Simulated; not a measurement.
# GdPd: which moments are parallel?

GdPd, orthorhombic, space group Cmcm (No. 63). Collinear spins, PBE+U. Arrows show the moments; their direction in space is only a way to draw them. Other atoms are drawn small. Thin lines mark a cell that repeats in the calculation.

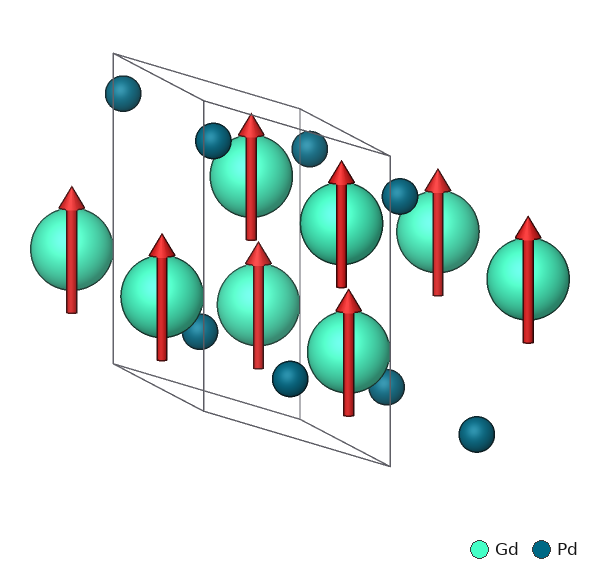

The Gd atoms carry 7.10 μB each, as the program attributes them to the atoms. All Gd moments point the same way: the order is ferromagnetic. One run doesn't tell whether another order has a lower energy.

Measured cost: 43 s on 4 threads of Arm Neoverse V2, shared host (SCF, PBE+U, spin-polarised, GdPd, 4 atoms, k-mesh 10×10×10, cutoff 420 eV).
